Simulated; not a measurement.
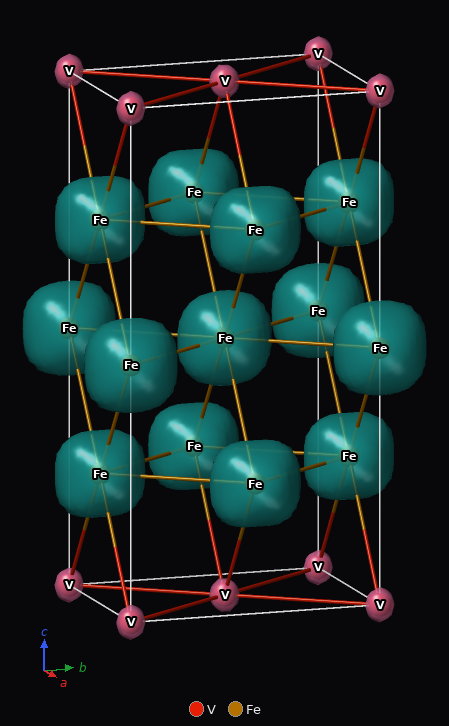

Figure 1: VFe3. Isosurfaces of the spin density at +0.3 (teal) and −0.3 e/Å³ (pink), seen slightly off an axis. Sticks mark near contacts.

Space group Cmmm; a structure from a database of computed crystals, not necessarily the ambient phase; spin-polarised.

Computed with DFT, LDA, PAW with the program's default frozen-core files, scalar-relativistic.

Core electrons are frozen (PAW), and the valence fields are smoothed inside the atomic spheres.

### Describe the spin distribution.

The spin density sits on Fe: +2.3 μB (×2) and +1.8 μB (×4) in one cell of 8 atoms, with smaller moments on V (up to −0.32 μB): parallel moments on the main sites in this solution. The cell of the calculation (4 atoms) carries 5.6 μB of net spin moment.

Cost: the run behind this (4 atoms in its input) needed 3.1 min of wall time on 2 threads of Arm Neoverse V1, with a peak memory of 0.73 GiB. The host was shared with other jobs. The program was a development build.
